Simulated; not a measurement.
**Angle-resolved view of monolayer GaS**

Wanted: the bands by layer, the work function or ionisation potential, and valence spectra of monolayer GaS.

Calculated with an electronic-structure code; DFT, PBE, plane-wave PAW, default files, scalar-relativistic, in the first sound run; inputs show where later runs differ.

## Step 1: Set-up

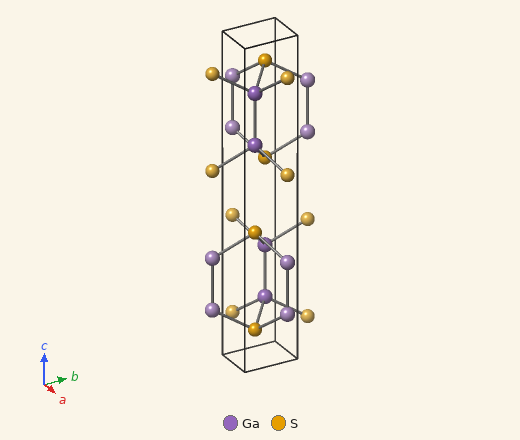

The starting structure, seen slightly off an axis (gallium purple, sulfur orange). Some periodic images of atoms are drawn too.

## Step 2: The crystal that the slab is cut from

The crystal itself, as given and without relaxation, is the reference for what the surface changes.

File input.yaml:

```yaml
crystal:
  lattice:
    - [3.585, 0.0, 0.0]
    - [-1.7925, 3.1047010726, 0.0]
    - [0.0, 0.0, 15.5]
  atoms:
    - { symbol: Ga, position: [0.6666666667, 0.3333333333, 0.83] }
    - { symbol: Ga, position: [0.3333333333, 0.6666666667, 0.33] }
    - { symbol: Ga, position: [0.6666666667, 0.3333333333, 0.67] }
    - { symbol: Ga, position: [0.3333333333, 0.6666666667, 0.17] }
    - { symbol: S, position: [0.6666666667, 0.3333333333, 0.4] }
    - { symbol: S, position: [0.3333333333, 0.6666666667, 0.9] }
    - { symbol: S, position: [0.6666666667, 0.3333333333, 0.1] }
    - { symbol: S, position: [0.3333333333, 0.6666666667, 0.6] }
kpoints:
  mp_grid: { grid: [12, 12, 2] }
scf:
  occupations: { method: fermi_dirac, width: 0.02 }
  n_extra_bands: 12
hamiltonian:
  xc: pbe
  pseudopotentials: { kind: paw }
output:
  forces: true
  stress: true
  efg: { contact_densities: true }
  dos:
    projected: true
    de: 0.05
    e_range: [-30, 12]
    nscf_kmesh: { grid: [12, 12, 4] }
```

On the command line:

```bash
$ dft run input.yaml --threads 2 --pin off --max-ram 4096MiB --backend cpu --events-out ev --progress --plain --runs-dir out
```

Numbers of over 12 decimals in the logs are rounded to 6 here.

The log of the run:

```text
scf.n_extra_bands = 12 over 38 filled bands (N_el = 76.0): the run solves 50 bands
Engine: dft, aarch64-unknown-linux-gnu
Pseudopotentials: kind: paw
Pseudopotential: Ga, paw, valence charge 13, recommended cutoff 420 eV (normal), Ga.paw
Pseudopotential: S, paw, valence charge 6, recommended cutoff 420 eV (normal), S.paw
Functional definition: PBE
  parameter kappa = 0.804
  parameter beta = 0.066725
  exchange = pbe_x(kappa = kappa, mu = beta*pi^2/3)
  correlation = pbe_c(beta = beta)
Crystal: 8 atoms, lattice volume = 172.520 Å³
Basis set: ecut = 420 eV, 3333 PW (Γ), exchange–correlation on 48×48×216 points (8 copies of the dense FFT grid, shifted against one another)
Bands: 50, of which v1, the nominal top of the filled ones, is band 38 counted from 1 (37 counted from 0)
Symmetry: 24 space group operations
Space group: P63/mmc (ITA 194), of the structure as read, at distance tolerance 5.6e-5 Å
k-points: 38 of 288
Non-local potential: Ga, projectors of the file, l = 0: 2, l = 1: 2, l = 2: 3, l = 3: 1
Non-local potential: S, projectors of the file, l = 0: 2, l = 1: 2, l = 2: 2
PAW form: soft (Blöchl's): semilocal exchange-correlation on the pseudo side does not see the compensation charge
PAW one-centre angular grid: Ga, 590 points (default); XC on 64 Gauss nodes
PAW one-centre angular grid: S, 110 points (default); XC on 64 Gauss nodes
Initial density: superposition of atomic densities (neutral atoms: chi_scale 0, normalization atom), corrected by the library's trained network
Initial wavefunctions: pseudopotential atomic-orbital guess
Functional: x = pbe(κ = 0.804, μ = 0.219515), c = pbe(β = 0.066725)
SCF iter   1: F=—  HF=-18745.469808 eV  |F-HF|=—  |Δ(HF+E_count)|=         —  Δρ=1.30e-3  dr2=2.63e-3  ethr=1.77e-3  ⟨swp⟩=6.0  Hψ=7330  notcnv=0  defer=4
preconditioner: auto → Resta (q_TF=auto, 2.380 Å⁻¹)  ε∞=3.7  [insulator: Δε(μ)=1.568 eV  Ē_g=14.960 eV  σ=0.020 eV  W_gap=1.00  n_scr=52 (ndim 8)  ℏωp=24.6 eV  f_vac=0.035  D(μ)=0.00/eV (n_scr^D=0)  ε∞_Penn≈3.7]
SCF iter   2: F=—  HF=-18745.469359 eV  |F-HF|=—  |Δ(HF+E_count)|=   4.49e-4  Δρ=6.86e-4  dr2=5.77e-4  ethr=3.46e-6  ⟨swp⟩=2.1  Hψ=3688  notcnv=0  defer=128
SCF iter   3: F=—  HF=-18745.469751 eV  |F-HF|=—  |Δ(HF+E_count)|=   3.91e-4  Δρ=2.20e-4  dr2=5.91e-5  ethr=7.59e-7  ⟨swp⟩=2.0  Hψ=3068  notcnv=0  defer=128
SCF iter   4: F=—  HF=-18745.469834 eV  |F-HF|=—  |Δ(HF+E_count)|=   8.36e-5  Δρ=7.78e-5  dr2=8.29e-6  ethr=7.78e-8  ⟨swp⟩=2.0  Hψ=3058  notcnv=0  defer=128
SCF iter   5: F=—  HF=-18745.469842 eV  |F-HF|=—  |Δ(HF+E_count)|=   8.04e-6  Δρ=2.66e-5  dr2=1.45e-6  ethr=1.09e-8  ⟨swp⟩=2.0  Hψ=2917  notcnv=0  defer=128
SCF iter   6: F=—  HF=-18745.469844 eV  |F-HF|=—  |Δ(HF+E_count)|=   2.09e-6  Δρ=7.66e-6  dr2=1.39e-7  ethr=1.90e-9  ⟨swp⟩=2.0  Hψ=2246  notcnv=0  defer=128
SCF iter   7: F=-18745.469844 eV  HF=-18745.469844 eV  |F-HF|=3.02e-10  |Δ(HF+E_count)|=   1.65e-7  Δρ=1.98e-6  dr2=1.62e-8  ethr=1.32e-10  ⟨swp⟩=8.8  Hψ=7824  notcnv=0
SCF 1 converged in 7 iterations: F = -18745.469844 eV  dr2 = 1.62e-8
  greatest PAW one-centre occupation: 0.995 electrons in one spin orbital (limit 2), on the Ga atom at site 3 (counted from 0), in its partial waves of l = 2
NSCF: frozen V_eff on 57 k-points
SCF converged after 7 iterations
Free energy (F): -18745.469844 eV
Harris-Foulkes:  -18745.469844 eV  (|F-HF|=3.02e-10)
Internal energy: -18745.469844 eV  (E = F + TS)
E sigma→0 (E₀):  -18745.469844 eV
Fermi energy:    7.129678 eV
--- Per-component energies (eV) ---
  E_band       = -315.458964
  E_kinetic    = 888.849365
  E_local      = -9991.922464  (includes V_loc(G=0)·N_el)
  E_nonlocal   = 1815.484886
  E_hartree    = 4610.384573
  E_xc         = -663.661029
  E_vxc        = -580.183761  (∫ρ·V_xc dr)
  E_paw        = -10358.831952  (= ΣΔE_a)
  E_vpaw       = -1668.452091  (= ΣTr[D̂ρ^β])
  E_aug_tail   = -0.000440  (compensation charges beyond the density's cutoff)
  E_ewald      = -5045.772784
  E_smearing   = -0.000000  (= −TS)
  E_closure    = 0.000000  (closes the sum)
  Σ components = -18745.469844   (vs F -18745.469844, Δ=0.00e0)
--- Forces (eV/Å), atoms counted from 1 ---
  atom   1  Ga    -0.00000000     0.00000000    -0.23924540
  atom   2  Ga    -0.00000000    -0.00000000    -0.23924540
  atom   3  Ga     0.00000000     0.00000000     0.23924540
  atom   4  Ga    -0.00000000    -0.00000000     0.23924540
  atom   5  S      0.00000000     0.00000000     0.03216153
  atom   6  S      0.00000000    -0.00000000     0.03216153
  atom   7  S     -0.00000000     0.00000000    -0.03216153
  atom   8  S      0.00000000    -0.00000000    -0.03216153
  max |Σ_I F_I| component: 5.55e-17 eV/Å
--- Stress (GPa, compression-positive) ---
        2.487909       0.000000       0.000000
       -0.000000       2.487909       0.000000
        0.000000       0.000000       1.506089
  P = ⅓ Tr σ = 2.1606 GPa (21.606 kbar)
--- PAW observables at the nuclei: V_zz in 10²¹ V/m², potentials from the cell's mean, atoms counted from 1 ---
  atom   1  Ga V_zz =    -7.392681   η = 0.0000   by run symmetry: allowed
            electrostatic potential = -4129.091240 V   contact ρ = 187417.846672 e/Å³
  atom   2  Ga V_zz =    -7.392681   η = 0.0000   by run symmetry: allowed
            electrostatic potential = -4129.091240 V   contact ρ = 187417.846672 e/Å³
  atom   3  Ga V_zz =    -7.392681   η = 0.0000   by run symmetry: allowed
            electrostatic potential = -4129.091240 V   contact ρ = 187417.846672 e/Å³
  atom   4  Ga V_zz =    -7.392681   η = 0.0000   by run symmetry: allowed
            electrostatic potential = -4129.091240 V   contact ρ = 187417.846672 e/Å³
  atom   5  S  V_zz =    -5.618927   η = 0.0000   by run symmetry: allowed
            electrostatic potential = -1632.523565 V   contact ρ = 19769.466391 e/Å³
  atom   6  S  V_zz =    -5.618927   η = 0.0000   by run symmetry: allowed
            electrostatic potential = -1632.523565 V   contact ρ = 19769.466391 e/Å³
  atom   7  S  V_zz =    -5.618927   η = 0.0000   by run symmetry: allowed
            electrostatic potential = -1632.523565 V   contact ρ = 19769.466391 e/Å³
  atom   8  S  V_zz =    -5.618927   η = 0.0000   by run symmetry: allowed
            electrostatic potential = -1632.523565 V   contact ρ = 19769.466391 e/Å³
--- Band table (eV; the first three rows and the last of 38) ---
  k-point 0: bands = [... 34 lower, 4.9008, 4.9241, 4.9241, 6.3503, 7.9944, 8.6933, 9.1905, 9.3995, ... 8 higher]
  k-point 1: bands = [... 34 lower, 4.8940, 4.8940, 5.6242, 5.6242, 8.4348, 8.4348, 9.2769, 9.2769, ... 8 higher]
  k-point 2: bands = [... 34 lower, 4.7234, 4.8292, 5.1342, 6.3063, 8.4434, 9.0118, 9.5716, 9.7765, ... 8 higher]
  k-point 37: bands = [... 34 lower, 3.8017, 3.8017, 4.5159, 4.5159, 8.3510, 8.3510, 9.4104, 9.4104, ... 8 higher]
```

Wall time 27 s (2 threads of Arm Neoverse V1, shared host); peak memory 0.6 GiB.

In the SCF lines HF is the Harris–Foulkes energy and dr2 the Hartree energy of the density residual, in eV; the loop may stop once dr2 is under the threshold and the program's other checks hold. Hψ counts applications of the Hamiltonian.

Numbers from this step:

* free energy: -18745.4698 eV
* Fermi energy: 7.130 eV
* symmetry operations: 24
* pressure: 2.161 GPa
* gap on the k-mesh: 1.577 eV
* zero of energy: valence-band maximum
* share of occupied states in no projected shell: 0.0032 of the occupied states in the window

The DOS has structure finer than the step of the table below, so its rows give means over 1 eV, whole bins alone (the curve runs from -16.6 to 5.50 eV). Peaks (eV: height): total -14.7: 109, 5.1: 13.1; S 3p -7.3: 2.41, -6.5: 3.63, -4.2: 4.24, -2.3: 7.75; Ga 4p -4.2: 1.93, 2.3: 2.50, 4.4: 4.21, 5.1: 7.44; S 3s -15.1: 4.30, -12.3: 5.62, -6.6: 0.829; Ga 4s -7.3: 3.46, -6.5: 3.29, 3.0: 2.93, 5.1: 0.500.

Table of DOS by E, zero at the valence-band maximum; means over each step; values in states/eV/cell:

```
E (eV)   total    S 3p    Ga 4p     S 3s   Ga 4s    Ga 3d
   -16       0       0        0        0       0        0
   -15    38.2   0.146    0.206    0.832  0.0814     36.9
   -14    2.89  0.0211    0.154    0.564   0.209     1.94
   -13    3.82  0.0678    0.697     2.18   0.351    0.518
   -12    3.09  0.0213    0.521     2.04  0.0895    0.413
   -11       0       0        0        0       0        0
   -10       0       0        0        0       0        0
    -9       0       0        0        0       0        0
    -8  0.0488  0.0197  0.00297   7.2e-4  0.0247   2.0e-4
    -7    4.22    1.51    0.490    0.293    1.88   0.0193
    -6    2.25    1.04    0.320    0.161   0.706   0.0108
    -5    1.24   0.698    0.167    0.107   0.251  0.00813
    -4    4.97    3.15     1.31    0.160   0.290   0.0271
    -3    7.00    5.30     1.34    0.118   0.145   0.0466
    -2    5.70    4.18     1.14   0.0824   0.214   0.0373
    -1    2.27    1.41    0.580   0.0245   0.203  0.00933
     0   0.292   0.208   0.0544  0.00297  0.0195  0.00144
     1       0       0        0        0       0        0
     2    2.97   0.871     1.17    0.195   0.481   0.0112
     3    4.94    1.50     1.09    0.245    1.74  0.00753
     4    3.42   0.497     1.86    0.216   0.180  0.00504
     5    7.82    1.33     4.33    0.275   0.347  0.00923
```

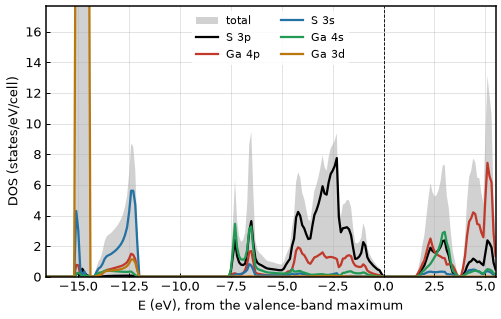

DOS against E. The peaks of deep states run off the scale.

Maxima picked by a test of local sharpness, so broad peaks and shoulders can be missing; peaks within 0.45 eV of a curve's cut are left out. Valence peaks, by row:

```
photon energy (eV)  binding energy (eV)  height (% of the maximum within 13 eV)  main shell  its share (%)
              40.8                14.77                                   865.6       Ga 3d          98.45
              40.8                6.572                                   39.36        S 3p          47.58
              40.8                4.072                                   47.14        S 3p          76.43
              40.8                2.522                                    78.4        S 3p          87.68
              40.8                1.022                                   25.16        S 3p          79.52
               100                14.77                                    1166       Ga 3d          99.55
               100                6.572                                   22.21        S 3p          53.08
               100                4.072                                   28.42        S 3p          79.79
               100                2.522                                   49.01        S 3p           88.3
               100                1.022                                   15.42        S 3p           81.7
              1487                14.77                                     782       Ga 3d          98.08
              1487                6.572                                   40.33       Ga 4s          46.03
              1487                4.122                                   31.44        S 3p          51.55
              1487                2.522                                   43.37        S 3p           71.7
              9252                14.77                                     128       Ga 3d          79.74
              9252                12.47                                     100        S 3s           82.9
              9252                6.572                                   80.59       Ga 4s          76.92
              9252                4.172                                   29.93       Ga 4s          43.85
              9252                2.522                                   25.73        S 3p          38.96
              9252                1.722                                   23.31       Ga 4s           49.4
```

The spectra weight each projected shell by its atomic cross section (Dirac–Hartree–Slater) and angular factor, for linear light with the analyser at 54.7° from the polarisation. Broadening, on top of any smearing of the DOS itself: a Gaussian of 0.35 eV and a Lorentzian of 0.05 eV plus 0.05 times the binding energy (full widths), Fermi edge at 20 K. Curves are cut 10 eV under the photon energy, above any shell that the free atom's threshold puts out of reach, or at the lower edge of the window: 16.6 eV at 40.8 eV, 16.6 eV at 100 eV, 16.6 eV at 1486.7 eV and 16.6 eV at 9251.7 eV. Dipole terms alone, which is rough above 3 keV; no background, satellites or final-state effects.

Share of each shell in the spectrum's area (%), by photon energy:

```
shell  40.8 eV  100 eV  1486.7 eV  9251.7 eV
Ga 4s      1.5     0.5        3.5       28.6
Ga 4p      1.2     0.2        2.0        4.7
Ga 3d     78.4    90.7       79.6       25.8
 S 3s      6.8     2.2        8.7       36.1
 S 3p     12.1     6.5        6.2        4.8
```

(Continued in part 2 of 3.)

[Logs are printed without paths, hosts, clocks, repeated set-up lines and the standing remarks that a program may print on its own settings, such as how far it seeks lower states.]

[Hosts, paths, dates, database ids (printed as entryN), source tags and the programs' standing remarks are cut or masked in the printed files.]

[Maps of the electrostatic potential energy from the program leave out the sawtooth potential of an applied field or a dipole correction, so their vacuum need not be flat; work functions include it.]
